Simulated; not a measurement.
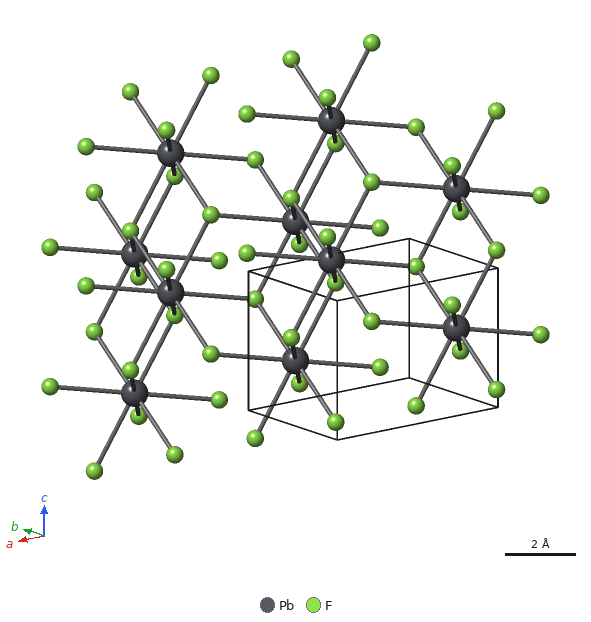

**Figure 1.** The structure as given in the input (ball-and-stick view of the cell of the calculation, repeated 2 × 1 × 2, seen at an oblique angle; bonded neighbours outside the cell are drawn too).

## Band-structure calculation, with input and output: PbF$_{2}$

- system: PbF$_{2}$ (6 atoms in the cell)
- method: DFT, PBE, plane waves, PAW, no spin polarisation

The structure derives from a Materials Project entry. The geometry comes from this level: r2scan-rvv10 (a point of a series of strains). It belongs to a series of runs on one base structure; here: hydrostatic strain -0.3%.

Output:
```
Warning: at least one further symmetry operation maps every atom of the structure, as the run holds it, onto an atom to within 2.39e-5 (fractional), and is not used: no operation is sought that the atoms, as the run holds them, miss by more than 2.00e-5, twice crystal.symmetry.tolerance (1.0e-5). The run uses 8 unitary operations. The run imposes no operation that its atoms and lattice do not hold. Figures that only the operations left out would make equal are not made equal, and some can differ by far more than the structure misses those operations by: interpolated phonon frequencies and what the tetrahedron methods give by atom among them (crystal.symmetry.tolerance lists what is known). If the more symmetric structure is meant (of a frozen-density pass: in the run whose state it reads), write the positions to more decimals or symmetrise them. If the atoms are displaced on purpose, the operation is rightly left out
Warning: 16 further operations each map every atom onto an atom to within the bar at which the run's group was sought, crystal.symmetry.tolerance = 1.0e-5 (fractional) or twice it, and were not used: together with those that the run uses (8 unitary) they do not form a group (the best of them misses by 1.69e-5). An atom lies off a symmetric position by an amount comparable with the tolerance. The run imposes no operation that its atoms and lattice do not hold. Figures that only the operations left out would make equal are not made equal, and some can differ by far more than the structure misses those operations by: interpolated phonon frequencies and what the tetrahedron methods give by atom among them (crystal.symmetry.tolerance lists what is known). The run uses more k-points than the symmetric structure would need; if that structure is meant (of a frozen-density pass: in the run whose state it reads), write the positions to more decimals or symmetrise them, or raise the tolerance and check the reported number of operations
scf.n_extra_bands = 5 over 28 filled bands (N_el = 56.0): the run solves 33 bands
Engine: dft, aarch64-unknown-linux-gnu
Pseudopotentials: kind: paw
Pseudopotential: Pb, paw, valence charge 14, recommended cutoff 420 eV (normal), Pb.paw
Pseudopotential: F, paw, valence charge 7, recommended cutoff 420 eV (normal), F.paw
Functional definition: PBE
  parameter kappa = 0.804
  parameter beta = 0.06672455060314922
  exchange = pbe_x(kappa = kappa, mu = beta*pi^2/3)
  correlation = pbe_c(beta = beta)
Crystal: 6 atoms, lattice volume = 101.244 Å³
Basis set: ecut = 420 eV, 1947 PW (Γ), exchange–correlation on 80×60×60 points (8 copies of the dense FFT grid, shifted against one another)
Bands: 33, of which v1, the nominal top of the filled ones, is band 28 counted from 1 (27 counted from 0)
Symmetry: 8 space group operations
Space group: I4mm (ITA 107), of the structure as read, at distance tolerance 4.7e-5 Å
k-points: 39 of 144 (time reversal used)
Non-local potential: Pb, projectors of the file, l = 0: 2, l = 1: 2, l = 2: 2, l = 3: 2
Non-local potential: F, projectors of the file, l = 0: 2, l = 1: 2, l = 2: 1
PAW form: soft (Blöchl's): semilocal exchange-correlation on the pseudo side does not see the compensation charge
PAW one-centre angular grid: Pb, 590 points (default); XC on 64 Gauss nodes
PAW one-centre angular grid: F, 110 points (default); XC on 64 Gauss nodes
Initial density: superposition of atomic densities (neutral atoms: chi_scale 0, normalization atom), corrected by the library's trained network
Initial wavefunctions: pseudopotential atomic-orbital guess
Functional: x = pbe(κ = 0.804, μ = 0.2195149727645171), c = pbe(β = 0.06672455060314922)
SCF iter   1: F=—  HF=-27049.320173 eV  |F-HF|=—  |Δ(HF+E_count)|=         —  Δρ=5.51e-4  dr2=1.27e-4  ethr=1.77e-3  ⟨swp⟩=7.4  Hψ=5424  notcnv=0
preconditioner: auto → Resta (q_TF=auto, 2.472 Å⁻¹)  ε∞=4.0  [insulator: Δε(μ)=4.410 eV  Ē_g=16.015 eV  σ=0.020 eV  W_gap=1.00  n_scr=28 (ndim 8)  ℏωp=27.6 eV  f_vac=0.124  D(μ)=0.00/eV (n_scr^D=0)  ε∞_Penn≈4.0]
SCF iter   2: F=—  HF=-27049.322548 eV  |F-HF|=—  |Δ(HF+E_count)|=   2.38e-3  Δρ=2.85e-4  dr2=2.91e-5  ethr=2.27e-7  ⟨swp⟩=3.1  Hψ=3775  notcnv=0  defer=1
SCF iter   3: F=—  HF=-27049.322743 eV  |F-HF|=—  |Δ(HF+E_count)|=   1.94e-4  Δρ=6.56e-5  dr2=6.21e-6  ethr=5.20e-8  ⟨swp⟩=2.0  Hψ=1808  notcnv=0  defer=2
SCF iter   4: F=—  HF=-27049.322752 eV  |F-HF|=—  |Δ(HF+E_count)|=   9.57e-6  Δρ=3.08e-5  dr2=1.53e-6  ethr=1.11e-8  ⟨swp⟩=2.1  Hψ=1844  notcnv=0  defer=2
SCF iter   5: F=—  HF=-27049.322754 eV  |F-HF|=—  |Δ(HF+E_count)|=   1.68e-6  Δρ=3.15e-5  dr2=6.92e-7  ethr=2.73e-9  ⟨swp⟩=2.0  Hψ=2334  notcnv=0  defer=2
SCF iter   6: F=-27049.322754 eV  HF=-27049.322754 eV  |F-HF|=2.54e-8  |Δ(HF+E_count)|=   1.35e-7  Δρ=4.14e-6  dr2=7.67e-9  ethr=1.79e-10  ⟨swp⟩=10.3  Hψ=9725  notcnv=0
SCF 1 converged in 6 iterations: F = -27049.322754 eV  dr2 = 7.67e-9
  greatest PAW one-centre occupation: 0.984 electrons in one spin orbital (limit 2), on the Pb atom at site 1 (counted from 0), in its partial waves of l = 2
```

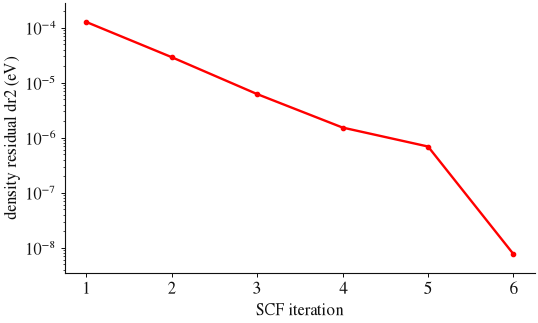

**Figure 2.** Convergence of the self-consistent field: density residual dr2 against the SCF iteration. The residual falls at every step.

```
NSCF: frozen V_eff on 7 k-points
SCF converged after 6 iterations
Free energy (F): -27049.322754 eV
Harris-Foulkes:  -27049.322754 eV  (|F-HF|=2.54e-8)
Internal energy: -27049.322754 eV  (E = F + TS)
E sigma→0 (E₀):  -27049.322754 eV
Fermi energy:    7.696037 eV
--- Per-component energies (eV) ---
  E_band       = -227.992508
  E_kinetic    = 1399.421537
  E_local      = -4446.942331  (includes V_loc(G=0)·N_el)
  E_nonlocal   = 994.220190
  E_hartree    = 1710.142505
  E_xc         = -764.435884
  E_vxc        = -677.826425  (∫ρ·V_xc dr)
  E_paw        = -21603.583034  (= ΣΔE_a)
  E_vpaw       = -917.155075  (= ΣTr[D̂ρ^β])
  E_aug_tail   = 0.008255  (compensation charges beyond the density's cutoff)
  E_ewald      = -4338.153991
  E_smearing   = -0.000000  (= −TS)
  E_closure    = -0.000000  (closes the sum)
  Σ components = -27049.322754   (vs F -27049.322754, Δ=0.00e0)
--- Forces (eV/Å), atoms counted from 1 ---
  atom   1  Pb    -0.00000000     0.00000000     0.00015379
  atom   2  Pb     0.00000000     0.00000000     0.00015379
  atom   3  F      0.00000000     0.00000000    -0.00007726
  atom   4  F      0.00000000     0.00000000    -0.00007726
  atom   5  F      0.00000000    -0.00000000    -0.00007726
  atom   6  F      0.00000000    -0.00000000    -0.00007726
  max |Σ_I F_I| component: 1.48e-6 eV/Å
--- Stress (GPa, compression-positive) ---
        5.049940      -0.000000       0.000000
       -0.000000       5.049757       0.000000
        0.000000       0.000000       5.049744
  P = ⅓ Tr σ = 5.0498 GPa (50.498 kbar)
--- Band table (eV; the first three rows and the last of 39) ---
  k-point 0: bands = ["-15.8680", "-15.5651", "-15.4512", "-15.1988", "-9.0114", "-9.0114", "-9.0114", "-8.9824", "-8.9405", "-8.9405", "-8.9135", "-8.9116", "-8.9116", "-8.7501", "-1.1466", "0.8230", "1.6663", "1.6663", "2.8033", "2.8033", "2.8033", "3.3030", "3.3030", "3.3031", "3.7395", "3.7472", "3.7472", "5.3250", "9.8863", "12.2734", "12.2734", "12.2734", "13.4708"]
  k-point 1: bands = ["-15.8298", "-15.5495", "-15.4676", "-15.2335", "-9.0039", "-8.9994", "-8.9758", "-8.9713", "-8.9429", "-8.9382", "-8.9197", "-8.9175", "-8.8878", "-8.7730", "-1.1162", "0.4665", "1.6917", "1.7770", "2.6548", "2.6681", "2.8577", "3.1963", "3.3967", "3.4714", "3.6740", "3.7416", "3.7862", "5.3935", "10.3400", "11.6494", "12.4228", "12.4383", "12.7370"]
  k-point 2: bands = ["-15.7322", "-15.5215", "-15.5008", "-15.3199", "-8.9841", "-8.9760", "-8.9643", "-8.9465", "-8.9342", "-8.9333", "-8.9231", "-8.8877", "-8.8429", "-8.8271", "-0.9856", "-0.1634", "1.8122", "2.0797", "2.3811", "2.5070", "2.9005", "2.9517", "3.0120", "3.4820", "3.5382", "3.7142", "4.5929", "5.4425", "10.9618", "11.3493", "11.6726", "12.6260", "12.8006"]
  k-point 38: bands = ["-15.5085", "-15.5085", "-15.5085", "-15.5085", "-8.9646", "-8.9646", "-8.9299", "-8.9299", "-8.9115", "-8.9115", "-8.8345", "-8.8345", "-8.8345", "-8.8345", "-1.0961", "-1.0961", "1.4950", "1.4950", "2.5785", "2.5785", "2.5785", "2.5785", "3.6745", "3.6745", "3.8119", "3.8119", "5.4747", "5.4747", "11.5761", "11.5761", "11.5761", "11.5761", "13.0053"]
```

File bands.tsv:
```
# k_distance	band_0	band_1	band_2	band_3	band_4	band_5	band_6	band_7	band_8	band_9	band_10	band_11	band_12	band_13	band_14	band_15	band_16	band_17	band_18	band_19	band_20	band_21	band_22	band_23	band_24	band_25	band_26	band_27	band_28	band_29	band_30	band_31	band_32
# fermi_ev = 7.696037
# lock_threshold_ev = 1e-6
# [0, 0, 0] at k_distance = 0.000000
# [0, 0.5000003589, -0.5000003589] at k_distance = 1.069991
# [0.2499996014, 0.6250004685, -0.3750002494] at k_distance = 1.448290
# [0.7499988043, 0.3750002692, -0.3750002692] at k_distance = 2.103523
# [0.4999992029, 0.5000003986, 0.0000000396] at k_distance = 2.758756
# [0.4999992029, 0.5000003589, -0.5000003589] at k_distance = 3.515354
# [0, 0.450000323, -0.450000323] at k_distance = 4.060944
# levels_relative_to = fermi_ev
# free_energy_ev = -27049.322754
# largest_residual_norms_ev = 3.457e-4 3.654e-4 3.592e-4 3.564e-4 2.074e-4 2.047e-4 1.721e-4 2.038e-4 9.257e-4 1.796e-4 1.717e-4 2.016e-4 1.965e-4 2.080e-4 4.005e-4 4.718e-4 8.589e-4 1.332e-3 1.187e-3 1.132e-3 1.808e-3 1.239e-3 1.651e-3 1.821e-3 1.939e-3 1.754e-3 1.660e-3 1.664e-3 1.800e-3 1.525e-3 1.399e-3 1.543e-3 1.191e-3
0.000000	-23.564018	-23.261152	-23.147227	-22.894807	-16.707393	-16.707392	-16.707391	-16.678391	-16.636503	-16.636501	-16.609572	-16.607593	-16.607592	-16.446161	-8.842606	-6.873034	-6.029763	-6.029763	-4.892784	-4.892777	-4.892777	-4.392998	-4.392997	-4.392982	-3.956568	-3.948827	-3.948826	-2.371029	2.190232	4.577323	4.577333	4.577334	5.774731
1.069991	-23.261156	-23.261156	-23.147223	-23.147223	-16.678390	-16.678389	-16.609574	-16.609573	-16.607593	-16.607592	-16.607592	-16.607592	-16.446163	-16.446163	-8.842615	-8.842615	-6.029763	-6.029762	-6.029757	-6.029756	-3.956576	-3.956576	-3.948829	-3.948829	-3.948819	-3.948819	-2.371015	-2.371014	2.190236	2.190237	5.774726	5.774727	5.774743
1.448290	-23.286659	-23.225471	-23.185370	-23.131567	-16.666467	-16.665666	-16.626455	-16.624933	-16.622244	-16.620659	-16.594033	-16.560658	-16.494084	-16.493970	-8.764366	-8.621288	-5.962570	-5.960259	-5.787549	-5.666748	-4.482772	-4.418508	-4.126167	-4.107061	-3.988782	-3.964467	-2.459240	-2.257501	2.716119	3.118747	4.492072	5.135090	5.521578
2.103523	-23.286658	-23.225471	-23.185370	-23.131568	-16.666466	-16.665667	-16.626455	-16.624933	-16.622243	-16.620659	-16.594033	-16.560658	-16.494084	-16.493970	-8.764366	-8.621289	-5.962572	-5.960258	-5.787549	-5.666747	-4.482773	-4.418512	-4.126166	-4.107061	-3.988782	-3.964468	-2.459238	-2.257501	2.716122	3.118750	4.492068	5.135085	5.521577
2.758756	-23.254955	-23.254955	-23.174815	-23.174815	-16.686462	-16.686462	-16.686462	-16.686462	-16.607959	-16.607959	-16.607958	-16.607958	-16.472157	-16.472157	-8.292134	-8.292134	-5.479457	-5.479457	-5.120888	-5.120888	-5.120883	-5.120883	-4.557339	-4.557339	-4.557337	-4.557337	-2.274912	-2.274912	2.793039	2.793039	5.531744	5.531744	5.531748
3.515354	-23.204525	-23.204525	-23.204525	-23.204525	-16.660601	-16.660601	-16.625962	-16.625962	-16.607544	-16.607544	-16.530546	-16.530545	-16.530545	-16.530545	-8.792147	-8.792147	-6.201076	-6.201076	-5.117564	-5.117563	-5.117559	-5.117558	-4.021555	-4.021555	-3.884092	-3.884092	-2.221345	-2.221345	3.880028	3.880028	3.880036	3.880037	5.309277
4.060944	-23.268932	-23.258409	-23.150047	-23.141342	-16.677220	-16.677076	-16.610762	-16.610235	-16.610144	-16.610144	-16.607593	-16.603987	-16.452171	-16.450484	-8.838022	-8.806128	-6.046444	-6.006891	-6.006885	-5.988826	-4.016673	-3.982004	-3.974306	-3.957412	-3.957401	-3.931209	-2.412686	-2.356347	2.203797	2.277825	5.663084	5.696389	5.750364
```

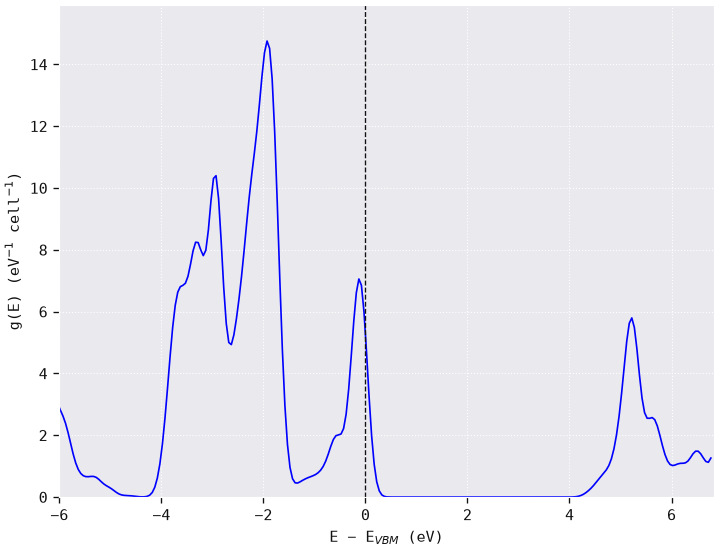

**Figure 3.** Density of states (the curve is built from the levels of the k mesh with Gaussians 0.3 eV wide, which also blur the band edges), with energies from the valence-band top. There is a gap of 4.41 eV on the k-point mesh. Small ripples come from the finite k-point mesh.

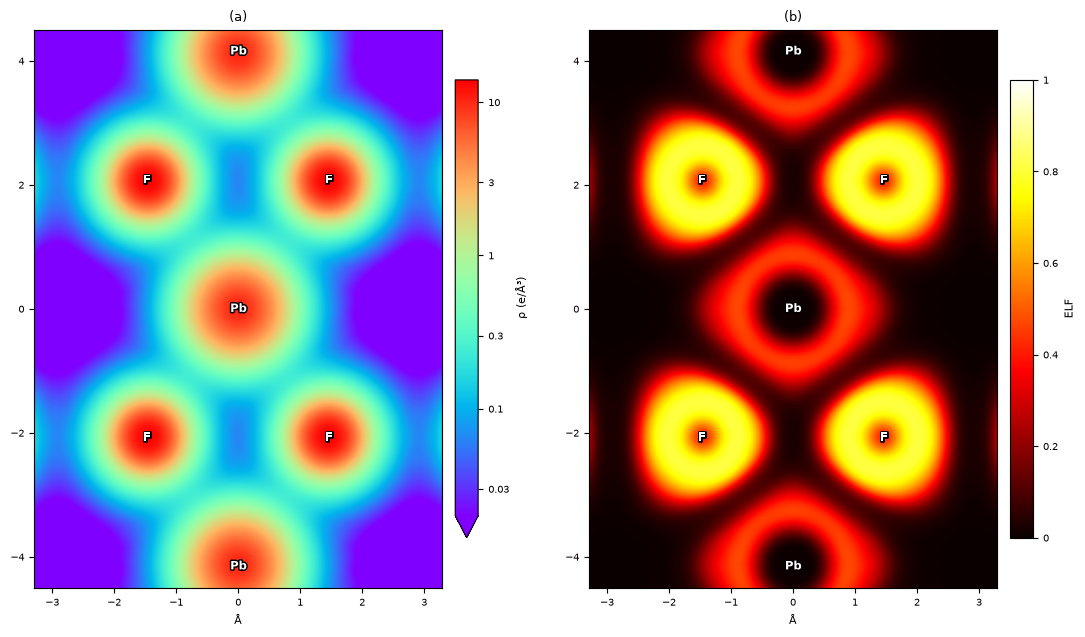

**Figure 4.** (a) valence electron density; (b) ELF on the (011̄) plane of the conventional cell. Away from the nuclei the density in this plane falls to 0.004 e/Å³ at its lowest. Core electrons are frozen (PAW), so the fields are smoothed inside the atomic spheres.

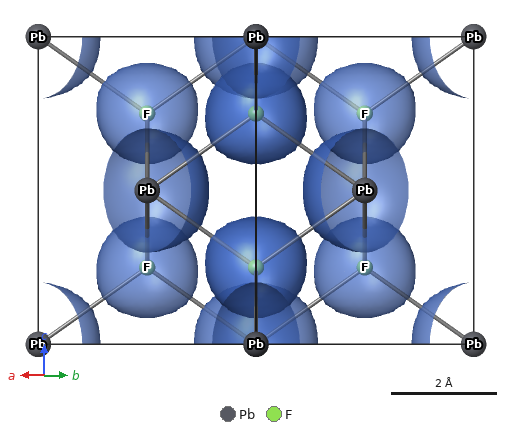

**Figure 5.** Isosurface of the valence electron density at 0.3 e/Å³ (blue), seen along [110]. Sticks mark near contacts. The outline is the cell set on symmetry axes. At this value the density breaks into separate islands; it holds about 85 % of the electrons treated as valence (semicore included). It is pinched off along the Pb–F (2.54 Å) contacts. On the grid the lowest density along these lines, outside the cores, is 0.24 e/Å³ (Pb–F, 2.54 Å).

This output came from the following input.

Input file:
```yaml
crystal:
  lattice:
    - [5.872175938, 0.0, 0.0]
    - [0.0, 2.9360947574, 2.9360952229]
    - [0.0, -2.9360947574, 2.9360952229]
  atoms:
    - { symbol: Pb, position: [0.5, 0.9699092191, 0.9699092191] }
    - { symbol: Pb, position: [0.0, 0.4699092191, 0.4699092191] }
    - { symbol: F, position: [0.75, 0.9699218904, 0.4699218904] }
    - { symbol: F, position: [0.25, 0.4699218904, 0.9699218904] }
    - { symbol: F, position: [0.75, 0.4699218904, 0.9699218904] }
    - { symbol: F, position: [0.25, 0.9699218904, 0.4699218904] }
kpoints:
  mp_grid: { grid: [4, 6, 6] }
  band_path:
    path:
      - [0.0, 0.0, 0.0]
      - [0.0, 0.5000003589, -0.5000003589]
      - [0.2499996014, 0.6250004685, -0.3750002494]
      - [0.7499988043, 0.3750002692, -0.3750002692]
      - [0.4999992029, 0.5000003986, 3.96e-08]
      - [0.4999992029, 0.5000003589, -0.5000003589]
      - [0.0, 0.450000323, -0.450000323]
    npoints: 1
hamiltonian:
  xc: pbe
scf:
  occupations: { method: fermi_dirac, width: 0.02 }
  n_extra_bands: 5
output:
  forces: true
  stress: true
  eigenvalues: true
  write_density: true
  write_potential: true
  elf: true
  volumetric_format: npy
```

Command:
```bash
dft run input.yaml --threads 4 --pin off --max-ram 4608MiB --backend cpu --events-out ev --progress --plain --runs-dir out
```

Summary:

- outcome: converged
- space group (tolerance 0.01 Å): Fm-3m (225)
- electrons treated: 56
- free energy: −27049.3228 eV
- Fermi energy: 7.696 eV
- gap on the k-point mesh: 4.41 eV
- pressure: 5.05 GPa
- largest force (length of the vector): under 0.001 eV/Å
- hardware: 4 threads of Arm Neoverse V2, 24 GiB of memory available, shared host
- wall time: 3.4 s (CPU time 13 s)
- peak memory: 0.41 GiB

Remarks:

Spin–orbit coupling is left out, which matters for Pb. The cell is under a pressure of 5.0 GPa at this level, so it is not at its equilibrium volume.
